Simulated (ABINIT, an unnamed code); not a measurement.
The system is LiCl, space group Fm-3m.

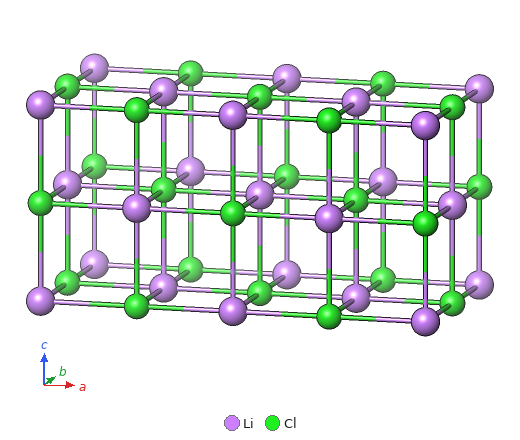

The structure (lithium purple, chlorine green). 2×1×1 conventional cells are drawn. Some periodic images of atoms are drawn too.

```
Li Cl
1.0
     0.00000    2.48222    2.48222
     2.48222    0.00000    2.48222
     2.48222    2.48222    0.00000
Li Cl
1 1
Direct
  0.00000 0.00000 0.00000
  0.50000 0.50000 0.50000
```

Level of theory: DFT LDA, scalar-relativistic, plane waves, PseudoDojo norm-conserving pseudopotentials, in the unnamed code. Settings: cutoff 897.976 eV, 8×8×8 k-mesh, fixed occupations.

The database entry behind the starting cell differs from later determinations by our own check (0.1 to 0.3 % short, probably kX units), so it need not match the best structure at ambient conditions.

Q: Predict the static dielectric tensor (ions relaxed, fixed cell).

Cubic symmetry reduces a second-rank tensor to one number. Polar modes add to the electronic screening, so the static value lies above ε∞ (3.19 on average), here by 7.21. The static dielectric tensor (ions relaxed, fixed cell) is isotropic, 10.39.

Static dielectric tensor (ions relaxed, fixed cell):

```
10.39  0.00  0.00
 0.00 10.39  0.00
 0.00  0.00 10.39
```

Cost of the run (unnamed code, DFPT phonons and Raman tensors, LDA, LiCl, 2 atoms, k-mesh 8×8×8, cutoff 898 eV): 90 s of wall time on 2 threads of Arm Neoverse N1, shared host.

[Host names and launcher messages were left out of these logs when they were recorded.]

[Logs are printed without paths, hosts, clocks, repeated set-up lines and the standing remarks that a program may print on its own settings, such as how far it seeks lower states.]

[Hosts, paths, dates, database ids (printed as entryN), source tags and the programs' standing remarks are cut or masked in the printed files.]
